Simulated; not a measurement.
# AlFe3: parallel and opposed starts, part 2 of 2

Wanted: the moments of AlFe3 and the energy of each order that was tried.

Plane-wave spin-polarised DFT; first run at PBEsol; each input names its own settings.

So far, largest site moment (μB): step 2 (start 1: ferro +++) 2.41; step 3 (start moments [0.0, 2.8, -2.8, -2.8] μB, initial order ferri +--) 2.41.

## (4) Run 3 (antiferro q=(0,1/2,1/2) +−+−−+)

Level of this step: PBEsol; plane-wave spin-polarised DFT, collinear, PAW, self-consistent single point; PAW set soft_1.

Wavevectors q are in fractions of the reciprocal vectors of the first cell as typed.

This order needs a doubled cell of 8 atoms.

Input file input.yaml:

```yaml
crystal:
  lattice:
    - [0.0, 2.8871421494, 2.8871421494]
    - [5.7742842988, 0.0, 5.7742842988]
    - [5.7742842988, 2.8871421494, 2.8871421494]
  atoms:
    - { symbol: Al, position: [0.0, 0.0, 0.0] }
    - { symbol: Al, position: [0.0, 0.5, 0.0] }
    - { symbol: Fe, position: [0.5, 0.0, 0.5], spin: 2.8 }
    - { symbol: Fe, position: [0.5, 0.5, 0.5], spin: -2.8 }
    - { symbol: Fe, position: [0.25, 0.0, 0.25], spin: 2.8 }
    - { symbol: Fe, position: [0.25, 0.5, 0.25], spin: -2.8 }
    - { symbol: Fe, position: [0.75, 0.0, 0.75], spin: -2.8 }
    - { symbol: Fe, position: [0.75, 0.5, 0.75], spin: 2.8 }
magnetization:
  spin_polarized: true
kpoints:
  mp_grid: { grid: [12, 6, 12] }
hamiltonian:
  xc: pbesol
  pseudopotentials: { kind: paw, paw: { folder: soft_1 }, xc_functional: pbe }
scf:
  occupations: { method: fermi_dirac, width: 0.1 }
  lower_state_search: "off"
checkpoint:
  write: ground.run
  compress: false
  write_wavefunctions: false
  write_every: 100000
```

On the command line:

```console
$ dft run input.yaml --threads 4 --pin off --max-ram 8192MiB --backend cpu --events-out ev --progress --plain --runs-dir out
```

Numbers of over 12 decimals in the logs are rounded to 6 here.

The program printed:

```text
[...]
Per-site moments (μB) at R_I (Å): [(0.00154182, 1.031390), (-0.00154182, 1.031390), (2.320212, 1.031390), (-2.320212, 1.031390), (1.641167, 1.031390), (-1.641167, 1.031390), (-1.641167, 1.031390), (1.641167, 1.031390)]
Free energy (F): -27743.081913 eV
[...]
Internal energy: -27742.782404 eV  (E = F + TS)
E sigma→0 (E₀):  -27742.932158 eV
Entropy (-TS):   -0.299509 eV (-37.439 meV/atom)
Fermi energy:    15.647001 eV
[...]
[key lines of the parts left out:]
SCF converged after 22 iterations
Magnetization: 0.0000 μB (51.0000 up, 51.0000 down)
```

Run time: 37 s. Hardware: 4 threads of Arm Neoverse V1, shared host; peak memory 0.95 GiB; 2.4 min of CPU time.

Site moment by atom:

| atom | site moment (μB) |
| --- | --- |
| Al1 | 0.00 |
| Al2 | 0.00 |
| Fe3 | 2.32 |
| Fe4 | -2.32 |
| Fe5 | 1.64 |
| Fe6 | -1.64 |
| Fe7 | -1.64 |
| Fe8 | 1.64 |

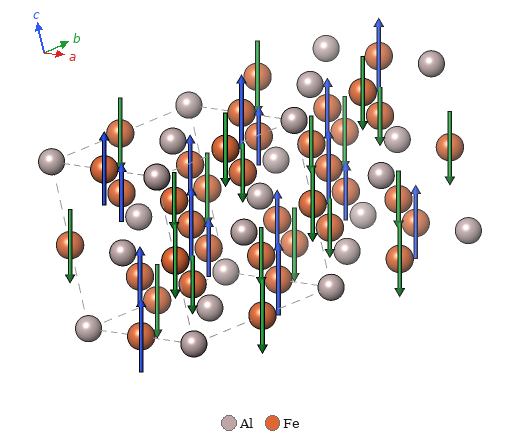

Site moment as arrows, the longest 2.32 μB. Up and down stand for the sign. Arrows give size and sign along the axis of quantisation, drawn up and down the page. The two directions have two colours. 1×2×1 conventional cells are drawn. Some periodic images of atoms are drawn too.

The run ends antiferromagnetic, with moments up to 2.32 μB, 73.2 meV an atom above the first run in free energy.

## (5) Start 4: antiferro q=(0,1/2,1/2) +−+−+−

The density is converged from the given moments; the state reached depends on that start.

This order needs a doubled cell of 8 atoms.

Edit input.yaml of step 4 so:

```diff
@@ -12,4 +12,4 @@
     - { symbol: Fe, position: [0.25, 0.5, 0.25], spin: -2.8 }
-    - { symbol: Fe, position: [0.75, 0.0, 0.75], spin: -2.8 }
-    - { symbol: Fe, position: [0.75, 0.5, 0.75], spin: 2.8 }
+    - { symbol: Fe, position: [0.75, 0.0, 0.75], spin: 2.8 }
+    - { symbol: Fe, position: [0.75, 0.5, 0.75], spin: -2.8 }
 magnetization:
```

The program printed:

```text
[...]
Crystal: 8 atoms, lattice volume = 96.264 Å³
Basis set: ecut = 420 eV, 1891 PW (Γ), FFT grids on a1, a2−a3, −a1+a3
Bands: 72, of which v1, the nominal top of the filled ones, is band 51 counted from 1 (50 counted from 0)
Symmetry: 8 space group operations
[...]
k-points: 172 of 864
[...]
Starting moments: Σ|m| = 16.8 μB on 6 of 8 sites
[...]
Per-site moments (μB) at R_I (Å): [(0.00473804, 1.031390), (-0.00473804, 1.031390), (2.506971, 1.031390), (-2.506971, 1.031390), (0.024577, 1.031390), (-0.024577, 1.031390), (0.024577, 1.031390), (-0.024577, 1.031390)]
Free energy (F): -27742.925742 eV
[...]
Internal energy: -27742.591061 eV  (E = F + TS)
E sigma→0 (E₀):  -27742.758402 eV
Entropy (-TS):   -0.334681 eV (-41.835 meV/atom)
Fermi energy:    15.526996 eV
[...]
[key lines of the parts left out:]
SCF converged after 40 iterations
Magnetization: 0.0000 μB (51.0000 up, 51.0000 down)
```

Wall time 66 s (4 threads); peak memory 1.4 GiB.

The run ends antiferromagnetic, with moments up to 2.51 μB; some typed moments fell under 0.15 μB, 92.7 meV an atom above the first run in free energy.

## (6) Start 5: antiferro q=(0,0,1/2) +−+−−+

The cell is doubled to 8 atoms to hold this order.

This run holds the same structure in another cell (b 8.166 → 4.083 Å, c 7.072 → 8.166 Å, α 30.0 → 60.0°, β 54.7 → 60.0°).

input.yaml, the sections that differ from step 5:

```yaml
crystal:
  lattice:
    - [0.0, 2.8871421494, 2.8871421494]
    - [2.8871421494, 0.0, 2.8871421494]
    - [5.7742842988, 5.7742842988, 0.0]
  atoms:
    - { symbol: Al, position: [0.0, 0.0, 0.0] }
    - { symbol: Al, position: [0.0, 0.0, 0.5] }
    - { symbol: Fe, position: [0.5, 0.5, 0.25], spin: 2.8 }
    - { symbol: Fe, position: [0.5, 0.5, 0.75], spin: -2.8 }
    - { symbol: Fe, position: [0.25, 0.25, 0.125], spin: 2.8 }
    - { symbol: Fe, position: [0.25, 0.25, 0.625], spin: -2.8 }
    - { symbol: Fe, position: [0.75, 0.75, 0.375], spin: -2.8 }
    - { symbol: Fe, position: [0.75, 0.75, 0.875], spin: 2.8 }
kpoints:
  mp_grid: { grid: [12, 12, 6] }
# magnetization, hamiltonian, scf, checkpoint: as in step 5
```

The program printed:

```text
[...]
Crystal: 8 atoms, lattice volume = 96.264 Å³
Basis set: ecut = 420 eV, 1901 PW (Γ)
Bands: 72, of which v1, the nominal top of the filled ones, is band 51 counted from 1 (50 counted from 0)
Symmetry: 6 space group operations
[...]
k-points: 98 of 864 (time reversal used)
[...]
Starting moments: Σ|m| = 16.8 μB on 6 of 8 sites
[...]
k-point 0 ↑: bands = [... 47 lower, 15.2040, 15.2040, 15.4957, 16.1738, 16.1738, 16.2212, 16.2212, 16.3424, ... 17 higher]
  k-point 1 ↑: bands = [... 47 lower, 15.1728, 15.1728, 15.4988, 16.1758, 16.1758, 16.2298, 16.2298, 16.4511, ... 17 higher]
  k-point 2 ↑: bands = [... 47 lower, 15.0736, 15.0736, 15.5190, 16.1806, 16.1806, 16.2470, 16.2470, 16.7953, ... 17 higher]
  k-point 97 ↓: bands = [... 47 lower, 14.7969, 14.9935, 15.2649, 15.3805, 15.3806, 15.4764, 15.9307, 16.4462, ... 17 higher]
[key lines of the parts left out:]
SCF converged after 56 iterations
Magnetization: 0.0000 μB (51.0000 up, 51.0000 down)
Free energy (F): -27743.334845 eV
Fermi energy:    15.563467 eV
```

Wall time 3.5 min (4 threads); peak memory 2.4 GiB.

The run ends antiferromagnetic, with moments up to 2.40 μB; some typed moments turned over, 41.6 meV an atom above the first run in free energy.

## (7) Energies of the orders

Lowest of the starts tried; no proof of the ground state; «order kept» is no where a typed moment turned over or fell under 0.15 μB. Ranking, by row:

| typed order | final state | order kept | energy over the lowest (meV an atom) | energy (meV a magnetic atom) | largest moment (μB) | net moment (μB a cell) | atoms |
| --- | --- | --- | --- | --- | --- | --- | --- |
| ferro +++ | ferromagnetic | yes | 0 | 0 | 2.407 | 6.05 | 4 |
| ferri +-- | ferromagnetic | no | 0 | 0 | 2.407 | 6.049 | 4 |
| antiferro q=(0,0,1/2) +-+--+ | antiferromagnetic | no | 41.58 | 55.44 | 2.399 | 0 | 8 |
| antiferro q=(0,1/2,1/2) +-+--+ | antiferromagnetic | yes | 73.19 | 97.59 | 2.32 | 0 | 8 |
| antiferro q=(0,1/2,1/2) +-+-+- | antiferromagnetic | no | 92.72 | 123.6 | 2.507 | 0 | 8 |

## (8) Summary of results

| Property | Result |
| --- | --- |
| lowest state found | ferromagnetic (typed ferro +++) |
| largest site moment in that state | 2.41 μB |
| net moment a cell in that state | 6.05 μB |
| next state | antiferromagnetic, 55.4 meV a magnetic atom higher |

What this shows: Of the runs that finished, the ferromagnetic state from the start «ferro +++» lies lowest, with moments up to 2.41 μB, 55 meV a magnetic atom below the next, an antiferromagnetic state. 3 of 5 starts lost or turned typed moments, so their energies belong to the state reached, not the one typed.

Caveats: Only free energies at a smearing of 0.1 eV are compared; with states at the Fermi level the differences shift at zero width. Only 4 distinct end states were reached, which is no proof of the ground state: further patterns and wavevectors are not in the ranking. The cell is a computed entry of a database, at its computed volume; whether it is the phase that this substance takes at low temperature was not checked, so the results belong to this structure alone. The program's own search for lower states was off in the run that this rests on.

[Logs and program files are shortened in this print: banners, set-up blocks, solver, clock and traceback lines can be left out without a mark of their own.]

[Logs are printed without paths, hosts, clocks, repeated set-up lines and the standing remarks that a program may print on its own settings, such as how far it seeks lower states.]

[Hosts, paths, dates, database ids (printed as entryN), source tags and the programs' standing remarks are cut or masked in the printed files.]

[Where a cell is said to come from a database of computed structures, the database is the Materials Project.]
